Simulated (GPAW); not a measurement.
# A GW run on MgS (P6_3mc) in GPAW, with inputs changed

What do changed inputs do to GW on MgS (P6_3mc)?

Program: GPAW 26.7.0. Level of theory: LDA and many-body steps on it, plane waves. Results are calculated unless marked as measured.

### 1. Starting point

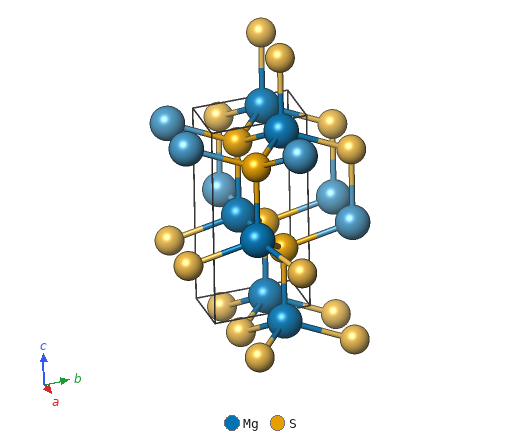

The starting structure, seen slightly off an axis (magnesium blue, sulfur orange). 2×1×1 cells are drawn. Some periodic images of atoms are drawn too.

As a file:

```
Mg S
1.0
     4.03462    0.00000    0.00000
    -2.01731    3.49409    0.00000
     0.00000    0.00000    6.43229
Mg S
2 2
Direct
  0.66667 0.33333 0.49575
  0.33333 0.66667 0.99575
  0.33333 0.66667 0.37924
  0.66667 0.33333 0.87924
```

The cell and positions are those that the Materials Project relaxed with its own functionals (PBE, PBE+U or r2SCAN), kept fixed. This is not the form that MgS usually takes at ambient conditions.

### 2. Base

This step: GPAW 26.7.0; G0W0 on LDA, plane waves, PAW.

Now the one-shot GW correction: screening in the RPA, then the self-energy of the levels asked for.

The input, run.py:

```python
import json
import numpy as np
from gpaw.mpi import world
from gpaw.response.g0w0 import G0W0

gw = G0W0('full.gpw',
    filename='gw',
    kpts=[0],
    bands=(14, 18),
    ecut=39,
    nbands=50,
    integrate_gamma='WS',
    ppa=True)
gw.calculate()
res = {mode: {k: v for k, v in r.items() if k != 'sigma_eskwn'}
       for mode, r in gw.all_results.items()}

if world.rank == 0:
    with open('result.json', 'w') as f:
        json.dump(res, f, default=lambda x: x.tolist())
```

Started as:

```
$ mpirun -n 4 gpaw python run.py
```

Numbers of over 12 decimals in the logs are rounded to 6 here.

Output:

```text
Using integrator: PointIntegrator
FrequencyGridDescriptor(from 0.000+0.000j to 0.000+27.211j eV, 2 points)
Nonperiodic BCs:  [False False False]
Using integrator: PointIntegrator
FrequencyGridDescriptor(from 0.000+0.000j to 0.000+27.211j eV, 2 points)
Nonperiodic BCs:  [False False False]
  ___  _ _ _
 |   || | | |
 | | || | | |
 |__ ||_____|
 |___|

BZ k-points: Symmetries present (total): 6

  [... matrices ...]
18 k-points: 3 x 3 x 2 Monkhorst-Pack grid + [0.000000,0.000000,1/4]
6 k-points in the irreducible part of the Brillouin zone
       k-points in crystal coordinates                weights
   0:     0.00000000    0.00000000    0.00000000          1/18
   1:     0.00000000    0.00000000    0.50000000          1/18
   2:     0.33333333    0.00000000    0.00000000          6/18
   3:     0.33333333    0.00000000    0.50000000          6/18
   4:     0.33333333    0.33333333    0.00000000          2/18
   5:     0.33333333    0.33333333    0.50000000          2/18

Distributing spins, k-points and bands (1 x 1 x 4) over 4 processes
Number of blocks: 1

Quasi particle states:
k-points (IBZ indices): [0]
Band range: (14, 18)
  [... matrices ...]
Computational parameters:
Plane wave cut-off: 39 eV
Number of bands: 50
Coulomb cutoff: None
Broadening: 0.1 eV

fxc modes: GW
Kernel: RPA
Using Godby-Needs plasmon-pole approximation:
  Fitting energy: i*E0, E0 = 1.000 Hartree
Summing all q:

Calculating screened Coulomb potential
No Coulomb truncation
FrequencyGridDescriptor(from 0.000+0.000j to 0.000+27.211j eV, 2 points)
Removing empty qpoint cache files...

Calculating chi0 body with:
    Ground state adapter containing:
    Number of spins: 1
    Number of kpoints: 18
    Number of irreducible kpoints: 6
    Number of completely occupied states: 16
    Number of partially occupied states: 16
    Occupied states memory: 3.125 M / cpu

    Linear response parametrization:
    q_c: [0.0, 0.0, 0.0]
    Number of frequency points: 2
    Planewave cutoff: 39.0
    Number of bands: 50
    Number of planewaves: 43
    Broadening (eta): 1e-06
    comm.size: 4
    kncomm.size: 4
    blockcomm.size: 1

    Memory estimate of potentially large arrays:
        chi0_wGG: 0.056427 M / cpu
Integrating chi0 body.

Symmetries of q_c:
    Direct symmetries (Uq -> q): 6
    Indirect symmetries (TUq -> q): 6
In total 12 allowed symmetries.

  [... matrices ...]
6 groups of equivalent kpoints. 66.666667% reduction.

Integral kind: response function
Integrating chi0 head and wings.

Symmetries of q_c:
    Direct symmetries (Uq -> q): 6
    Indirect symmetries (TUq -> q): 6
In total 12 allowed symmetries.

  [... matrices ...]
6 groups of equivalent kpoints. 66.666667% reduction.

Integral kind: response function wings

Calculating chi0 body with:
    Ground state adapter containing:
    Number of spins: 1
    Number of kpoints: 18
    Number of irreducible kpoints: 6
    Number of completely occupied states: 16
    Number of partially occupied states: 16
    Occupied states memory: 3.125 M / cpu

[... the further q-points ...]

Results:
f:      Occupation numbers
eps:     KS-eigenvalues [eV]
vxc:     KS vxc [eV]
exx:     Exact exchange [eV]
sigma:   Self-energies [eV]
dsigma:  Self-energy derivatives
Z:       Renormalization factors
qp:      QP-energies [eV]

k-point 0 (0): (0.000, 0.000, 0.000)                GW
band       f     eps     vxc     exx   sigma  dsigma       Z      qp
                                                                   GW
  14   1.000   1.530 -15.069 -18.191   2.673  -0.260   0.794   1.174
  15   1.000   1.693 -15.157 -18.118   2.576  -0.258   0.795   1.386
  16   0.000   4.845 -10.961  -6.547  -3.042  -0.210   0.826   5.979
  17   0.000   6.119 -10.440  -5.696  -3.084  -0.212   0.825   7.490
```

The job ended after 5.7 s (4 MPI ranks of Arm Neoverse V1, shared host; peak memory 0.93 GiB).

Numbers from this step:

```yaml
g0w0_gap_on_the_points_computed: 4.593 eV
least_direct_g0w0_gap_on_the_computed_points: 4.593 eV
z_at_the_valence_top: 0.7947
z_at_the_conduction_bottom: 0.8264
starting_gap_on_the_mesh: 3.153 eV
k_of_the_valence_top: 0, 0, 0
k_of_the_conduction_bottom: 0, 0, 0
```

The gap on the mesh goes from 3.15 eV to 4.59 eV, a correction of +1.44 eV.

### 3. Point off the mesh

run.py, as its differences from that of step 2:

```diff
@@ -7,6 +7,6 @@
     filename='gw',
-    kpts=[0],
+    kpts=[[0.137, 0.291, 0]],
     bands=(14, 18),
-    ecut=39,
-    nbands=50,
+    ecut=52,
+    nbands=77,
     integrate_gamma='WS',
```

Started as:

```
$ mpirun -n 4 gpaw python run.py
```

Output:

```text

--- the script ended with ---
ValueError: Could not find k-point: [0.137, 0.291, 0]
```

The job ended after 12 s (4 MPI ranks; peak memory 0.55 GiB).

The run stopped with an error after 12 s.

The program's words: ValueError: Could not find k-point: [0.137, 0.291, 0]

The fault put into this input: point off the mesh.

### 4. Side by side

Times are wall times on 4 MPI ranks of Arm Neoverse V1, shared host, good to a factor of about two.

```csv
run,mesh,bands,screening cutoff (eV),DFT gap (eV),gap on the mesh (eV),direct (eV),time
base,3×3×2,50,39,3.153,4.593,4.593,5.7 s
```

### 5. Outcome

| Quantity | Value |
| --- | --- |
| base | 4.593 eV |
| known limits | not at the basis limit; coarse k mesh |

What this shows: Bands and cutoff are finite, so the gap is not at the basis limit. The miss can reach some tenths of an eV and take either sign; the mesh is an error of its own. These stock PAW sets were not made for GW. In the G0W0 run levels were corrected at 1 k point alone, so a gap called «on the mesh» is the least over those, and an edge elsewhere would be missed. The 3×3×2 mesh is coarse for this cell, which bears on the long-range parts of exchange and screening. Mesh or cutoff lie under what a gap needs, so these runs test behaviour and cost; their gaps are not to be quoted.

[Paths, hosts, dates, memory and timing lines, banners, echoed tables and standing remarks are left out of the program output.]

[Logs are printed without paths, hosts, clocks, repeated set-up lines and the standing remarks that a program may print on its own settings, such as how far it seeks lower states.]

[Runs of the session that timed out or met a known fault of the program may be left out.]

[Hosts, paths, dates, database ids (printed as entryN), source tags and the programs' standing remarks are cut or masked in the printed files.]
